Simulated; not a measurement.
**Run report: C₇H₁₂O₂, molecular dynamics (part 1 of 2)**

The run: molecular dynamics of C₇H₁₂O₂, SMILES CC(=O)C=C(O)C(C)C. Method and program: RKS revPBE-d3bjatm/6-31G*.

The geometry comes from this level: PBE0-D4/def2-TZVP. Figures and captions count atoms from 1; the log counts them from 0 in places.

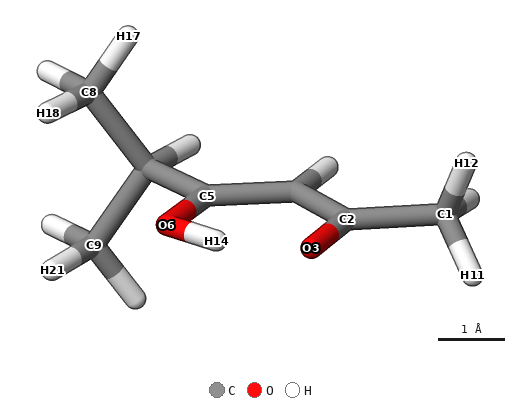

Fig. 1: The structure as given in the input (stick view, seen at a tilt; atoms are numbered from 1 in the order of the input).

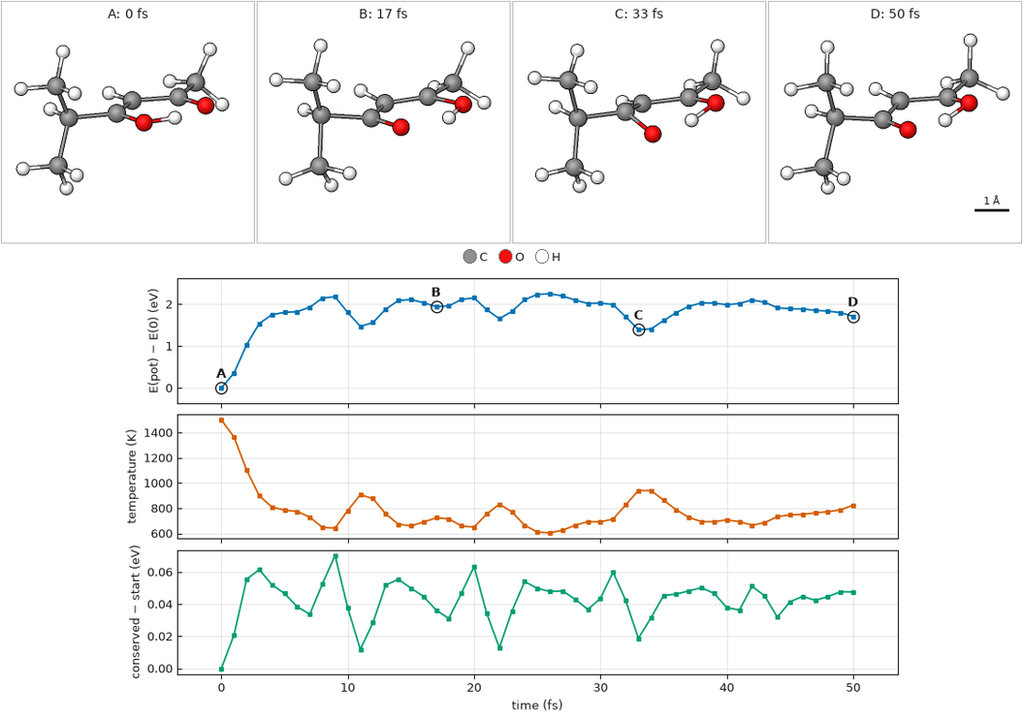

Fig. 2: Frames of the molecular dynamics (ball-and-stick, seen at a tilt) above the curves, on which the letters mark them. The trajectory kept here has 51 frames over 50 fs. The temperature starts at 1500 K, ranges from 604 to 1500 K and averages 739 K over the second half. The potential energy ends 1.708 eV above its first value. The conserved quantity stays within 0.07 eV. After an unweighted best fit of the last frame on the first, the root-mean-square displacement is 0.25 Å, and H11 has moved furthest (0.52 Å).

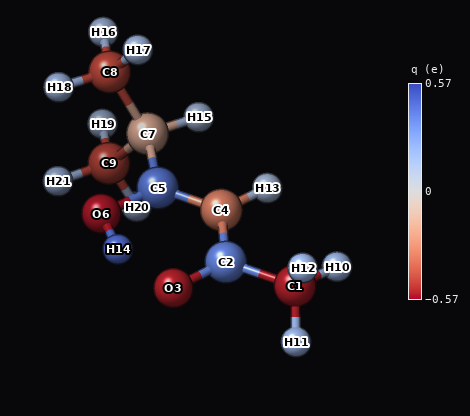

Fig. 3: Mulliken charges, as the colour of each atom (ball-and-stick view, seen at a tilt; atoms are numbered from 1 in the order of the input). By element: C −0.54 to +0.41, O −0.54 and H +0.13 to +0.46 e.

These pictures come from the run below.

Input file:
```yaml
crystal:
  periodic: [false, false, false]
  atoms:
    - {symbol: C, position_ang: [2.427814, 0.236416, -2.617825]}
    - {symbol: C, position_ang: [1.355171, 0.705197, -1.681059]}
    - {symbol: O, position_ang: [0.961162, 1.884166, -1.763397]}
    - {symbol: C, position_ang: [0.797031, -0.201234, -0.728845]}
    - {symbol: C, position_ang: [-0.196372, 0.229171, 0.112071]}
    - {symbol: O, position_ang: [-0.641735, 1.457756, 0.059424]}
    - {symbol: C, position_ang: [-0.846025, -0.641519, 1.141559]}
    - {symbol: C, position_ang: [-2.338402, -0.781050, 0.851055]}
    - {symbol: C, position_ang: [-0.603438, -0.079065, 2.540075]}
    - {symbol: H, position_ang: [2.816082, -0.745882, -2.350617]}
    - {symbol: H, position_ang: [3.238438, 0.966666, -2.632675]}
    - {symbol: H, position_ang: [2.014540, 0.190832, -3.629069]}
    - {symbol: H, position_ang: [1.150343, -1.220160, -0.666525]}
    - {symbol: H, position_ang: [-0.095248, 1.901057, -0.686059]}
    - {symbol: H, position_ang: [-0.376267, -1.626759, 1.068464]}
    - {symbol: H, position_ang: [-2.803942, -1.435922, 1.590765]}
    - {symbol: H, position_ang: [-2.513927, -1.205629, -0.139672]}
    - {symbol: H, position_ang: [-2.829505, 0.192579, 0.896563]}
    - {symbol: H, position_ang: [-1.058851, -0.730147, 3.289377]}
    - {symbol: H, position_ang: [0.463601, -0.000548, 2.758851]}
    - {symbol: H, position_ang: [-1.044772, 0.914677, 2.634442]}
basis:
  gaussian: {orbitals: "6-31G*"}
hamiltonian: {xc: {name: revPBE}, dispersion: d3bjatm}
md: {timestep: 1 fs, n_steps: 50, ensemble: nve, temperature: 1500, initial_velocities: maxwell_boltzmann, seed: 865}
```

Launched with:
```bash
dft run in.yaml --threads 4 --pin off --events-out ev --progress --plain --max-ram 41984MiB --backend cpu
```

Output:
```
Functional definition: revPBE
  name "revPBE"
  cite "Zhang & Yang, Phys. Rev. Lett. 80, 890 (1998) doi:10.1103/PhysRevLett.80.890"
  cite "Perdew, Burke & Ernzerhof, Phys. Rev. Lett. 77, 3865 (1996) doi:10.1103/PhysRevLett.77.3865"
  parameter kappa = 1.245
  parameter beta = 0.06672455060314922
  exchange = pbe_x(kappa = kappa, mu = beta*pi^2/3)
  correlation = pbe_c(beta = beta)
1959 factors; their error is unknown
mean field evaluation 1: about -11530.3094 eV, gradient 8.3e1 eV
mean field evaluation 2: about -11514.9616 eV, gradient 1.2e2 eV
mean field evaluation 4: about -11545.5714 eV, gradient 7.9e0 eV
mean field evaluation 8: about -11545.7004 eV, gradient 4.5e-1 eV
mean field evaluation 16: about -11545.5473 eV, gradient 4.1e-3 eV
mean field -11545.54731115 eV, -424.2910378318 hartree, gradient 5.6e-6 eV, S^2 0.000000; 0 other end points of the search recorded, 0 dependent functions left out
the calculation of the forces begins
reference -11545.54734661 eV, -424.2910391347 hartree; 35, 35 occupied and 124, 124 virtual orbitals, 1959 factors
md step     0: t =     0.00 fs  T =  1500.0 K  F+E_penalty+E_count = -11546.83748350 eV  E_kin = 3.683910 eV  conserved = -11543.15357353 eV  (33 SCF iters)
these checks for a lower state are left out or cut short: starts, cluster_reference, orbital_swaps, neighbouring_geometries, increment
1959 factors; their error is unknown
mean field -11545.19268620 eV, -424.2780056053 hartree, gradient 2.4e-5 eV, S^2 0.000000; 0 other end points of the search recorded, 0 dependent functions left out
the calculation of the forces begins
reference -11545.19272177 eV, -424.2780069123 hartree; 35, 35 occupied and 124, 124 virtual orbitals, 1959 factors
md step     1: t =     1.00 fs  T =  1364.7 K  F+E_penalty+E_count = -11546.48445933 eV  E_kin = 3.351656 eV  conserved = -11543.13280352 eV  (33 SCF iters, 3 dispersion substeps)
[... from here on the SCF iterations and repeated set-up lines of each step are left out, up to the last step ...]
md step     2: t =     2.00 fs  T =  1102.4 K  F+E_penalty+E_count = -11545.80563077 eV  E_kin = 2.707513 eV  conserved = -11543.09811778 eV  (33 SCF iters, 3 dispersion substeps)
md step     3: t =     3.00 fs  T =   899.1 K  F+E_penalty+E_count = -11545.30034660 eV  E_kin = 2.208234 eV  conserved = -11543.09211216 eV  (33 SCF iters, 3 dispersion substeps)
md step     4: t =     4.00 fs  T =   809.0 K  F+E_penalty+E_count = -11545.08836911 eV  E_kin = 1.986872 eV  conserved = -11543.10149715 eV  (33 SCF iters, 3 dispersion substeps)
md step     5: t =     5.00 fs  T =   784.3 K  F+E_penalty+E_count = -11545.03326969 eV  E_kin = 1.926315 eV  conserved = -11543.10695499 eV  (33 SCF iters, 3 dispersion substeps)
md step     6: t =     6.00 fs  T =   774.2 K  F+E_penalty+E_count = -11545.01666223 eV  E_kin = 1.901426 eV  conserved = -11543.11523601 eV  (34 SCF iters, 3 dispersion substeps)
md step     7: t =     7.00 fs  T =   728.9 K  F+E_penalty+E_count = -11544.91010488 eV  E_kin = 1.790205 eV  conserved = -11543.11989972 eV  (34 SCF iters, 3 dispersion substeps)
md step     8: t =     8.00 fs  T =   647.4 K  F+E_penalty+E_count = -11544.69104587 eV  E_kin = 1.590041 eV  conserved = -11543.10100450 eV  (33 SCF iters, 3 dispersion substeps)
md step     9: t =     9.00 fs  T =   642.3 K  F+E_penalty+E_count = -11544.66071633 eV  E_kin = 1.577403 eV  conserved = -11543.08331378 eV  (34 SCF iters, 3 dispersion substeps)
md step    10: t =    10.00 fs  T =   781.2 K  F+E_penalty+E_count = -11545.03459526 eV  E_kin = 1.918656 eV  conserved = -11543.11593961 eV  (33 SCF iters, 3 dispersion substeps)
md step    11: t =    11.00 fs  T =   906.6 K  F+E_penalty+E_count = -11545.36828456 eV  E_kin = 2.226523 eV  conserved = -11543.14176116 eV  (34 SCF iters, 3 dispersion substeps)
md step    12: t =    12.00 fs  T =   875.8 K  F+E_penalty+E_count = -11545.27611574 eV  E_kin = 2.151000 eV  conserved = -11543.12511604 eV  (34 SCF iters, 3 dispersion substeps)
md step    13: t =    13.00 fs  T =   756.3 K  F+E_penalty+E_count = -11544.95915066 eV  E_kin = 1.857346 eV  conserved = -11543.10180426 eV  (34 SCF iters, 3 dispersion substeps)
md step    14: t =    14.00 fs  T =   672.8 K  F+E_penalty+E_count = -11544.75051857 eV  E_kin = 1.652406 eV  conserved = -11543.09811295 eV  (33 SCF iters, 3 dispersion substeps)
md step    15: t =    15.00 fs  T =   660.1 K  F+E_penalty+E_count = -11544.72487257 eV  E_kin = 1.621216 eV  conserved = -11543.10365686 eV  (34 SCF iters, 3 dispersion substeps)
md step    16: t =    16.00 fs  T =   690.0 K  F+E_penalty+E_count = -11544.80344641 eV  E_kin = 1.694618 eV  conserved = -11543.10882858 eV  (33 SCF iters, 3 dispersion substeps)
md step    17: t =    17.00 fs  T =   723.8 K  F+E_penalty+E_count = -11544.89496211 eV  E_kin = 1.777616 eV  conserved = -11543.11734639 eV  (33 SCF iters, 3 dispersion substeps)
md step    18: t =    18.00 fs  T =   715.5 K  F+E_penalty+E_count = -11544.87971247 eV  E_kin = 1.757201 eV  conserved = -11543.12251154 eV  (33 SCF iters, 3 dispersion substeps)
md step    19: t =    19.00 fs  T =   658.7 K  F+E_penalty+E_count = -11544.72447185 eV  E_kin = 1.617661 eV  conserved = -11543.10681046 eV  (55 SCF iters, 3 dispersion substeps)
md step    20: t =    20.00 fs  T =   649.9 K  F+E_penalty+E_count = -11544.68643460 eV  E_kin = 1.596227 eV  conserved = -11543.09020748 eV  (33 SCF iters, 3 dispersion substeps)
md step    21: t =    21.00 fs  T =   753.6 K  F+E_penalty+E_count = -11544.97014166 eV  E_kin = 1.850846 eV  conserved = -11543.11929615 eV  (33 SCF iters, 3 dispersion substeps)
md step    22: t =    22.00 fs  T =   831.4 K  F+E_penalty+E_count = -11545.18270385 eV  E_kin = 2.041978 eV  conserved = -11543.14072632 eV  (33 SCF iters, 3 dispersion substeps)
md step    23: t =    23.00 fs  T =   770.9 K  F+E_penalty+E_count = -11545.01109520 eV  E_kin = 1.893221 eV  conserved = -11543.11787458 eV  (33 SCF iters, 3 dispersion substeps)
md step    24: t =    24.00 fs  T =   664.4 K  F+E_penalty+E_count = -11544.73141055 eV  E_kin = 1.631817 eV  conserved = -11543.09959400 eV  (33 SCF iters, 3 dispersion substeps)
md step    25: t =    25.00 fs  T =   610.9 K  F+E_penalty+E_count = -11544.60393698 eV  E_kin = 1.500223 eV  conserved = -11543.10371388 eV  (33 SCF iters, 3 dispersion substeps)
md step    26: t =    26.00 fs  T =   604.3 K  F+E_penalty+E_count = -11544.58994826 eV  E_kin = 1.484155 eV  conserved = -11543.10579313 eV  (34 SCF iters, 3 dispersion substeps)
md step    27: t =    27.00 fs  T =   625.2 K  F+E_penalty+E_count = -11544.64075392 eV  E_kin = 1.535383 eV  conserved = -11543.10537048 eV  (34 SCF iters, 3 dispersion substeps)
md step    28: t =    28.00 fs  T =   664.4 K  F+E_penalty+E_count = -11544.74232450 eV  E_kin = 1.631757 eV  conserved = -11543.11056748 eV  (35 SCF iters, 3 dispersion substeps)
md step    29: t =    29.00 fs  T =   693.5 K  F+E_penalty+E_count = -11544.82008923 eV  E_kin = 1.703175 eV  conserved = -11543.11691459 eV  (34 SCF iters, 3 dispersion substeps)
md step    30: t =    30.00 fs  T =   692.1 K  F+E_penalty+E_count = -11544.80970150 eV  E_kin = 1.699688 eV  conserved = -11543.11001337 eV  (34 SCF iters, 3 dispersion substeps)
md step    31: t =    31.00 fs  T =   713.8 K  F+E_penalty+E_count = -11544.84683993 eV  E_kin = 1.753117 eV  conserved = -11543.09372258 eV  (35 SCF iters, 3 dispersion substeps)
md step    32: t =    32.00 fs  T =   825.9 K  F+E_penalty+E_count = -11545.13981738 eV  E_kin = 2.028410 eV  conserved = -11543.11140725 eV  (35 SCF iters, 3 dispersion substeps)
md step    33: t =    33.00 fs  T =   940.4 K  F+E_penalty+E_count = -11545.44434511 eV  E_kin = 2.309457 eV  conserved = -11543.13488791 eV  (35 SCF iters, 3 dispersion substeps)
md step    34: t =    34.00 fs  T =   939.7 K  F+E_penalty+E_count = -11545.43005703 eV  E_kin = 2.307914 eV  conserved = -11543.12214336 eV  (34 SCF iters, 3 dispersion substeps)
md step    35: t =    35.00 fs  T =   863.6 K  F+E_penalty+E_count = -11545.22925865 eV  E_kin = 2.121062 eV  conserved = -11543.10819709 eV  (36 SCF iters, 3 dispersion substeps)
md step    36: t =    36.00 fs  T =   786.6 K  F+E_penalty+E_count = -11545.03912387 eV  E_kin = 1.931754 eV  conserved = -11543.10736958 eV  (35 SCF iters, 3 dispersion substeps)
md step    37: t =    37.00 fs  T =   726.7 K  F+E_penalty+E_count = -11544.89008860 eV  E_kin = 1.784763 eV  conserved = -11543.10532593 eV  (36 SCF iters, 3 dispersion substeps)
md step    38: t =    38.00 fs  T =   693.4 K  F+E_penalty+E_count = -11544.80648632 eV  E_kin = 1.703066 eV  conserved = -11543.10342070 eV  (36 SCF iters, 3 dispersion substeps)
md step    39: t =    39.00 fs  T =   693.7 K  F+E_penalty+E_count = -11544.81066461 eV  E_kin = 1.703727 eV  conserved = -11543.10693765 eV  (33 SCF iters, 3 dispersion substeps)
md step    40: t =    40.00 fs  T =   706.9 K  F+E_penalty+E_count = -11544.85196089 eV  E_kin = 1.736221 eV  conserved = -11543.11573942 eV  (33 SCF iters, 3 dispersion substeps)
md step    41: t =    41.00 fs  T =   693.7 K  F+E_penalty+E_count = -11544.82096679 eV  E_kin = 1.703716 eV  conserved = -11543.11725043 eV  (33 SCF iters, 3 dispersion substeps)
md step    42: t =    42.00 fs  T =   664.8 K  F+E_penalty+E_count = -11544.73511492 eV  E_kin = 1.632648 eV  conserved = -11543.10246645 eV  (34 SCF iters, 3 dispersion substeps)
md step    43: t =    43.00 fs  T =   685.6 K  F+E_penalty+E_count = -11544.79232985 eV  E_kin = 1.683821 eV  conserved = -11543.10850878 eV  (33 SCF iters, 3 dispersion substeps)
md step    44: t =    44.00 fs  T =   733.0 K  F+E_penalty+E_count = -11544.92189251 eV  E_kin = 1.800157 eV  conserved = -11543.12173531 eV  (33 SCF iters, 3 dispersion substeps)
md step    45: t =    45.00 fs  T =   746.9 K  F+E_penalty+E_count = -11544.94654097 eV  E_kin = 1.834385 eV  conserved = -11543.11215560 eV  (33 SCF iters, 3 dispersion substeps)
md step    46: t =    46.00 fs  T =   750.9 K  F+E_penalty+E_count = -11544.95294160 eV  E_kin = 1.844145 eV  conserved = -11543.10879655 eV  (33 SCF iters, 3 dispersion substeps)
md step    47: t =    47.00 fs  T =   762.6 K  F+E_penalty+E_count = -11544.98407459 eV  E_kin = 1.872855 eV  conserved = -11543.11121916 eV  (34 SCF iters, 3 dispersion substeps)
md step    48: t =    48.00 fs  T =   771.9 K  F+E_penalty+E_count = -11545.00456429 eV  E_kin = 1.895647 eV  conserved = -11543.10891749 eV  (34 SCF iters, 3 dispersion substeps)
```

The run behind this (21 atoms in its input) took 1.7 min (wall time) on 4 threads of AMD EPYC 7R13. The host was shared with other jobs. The program was a development build.
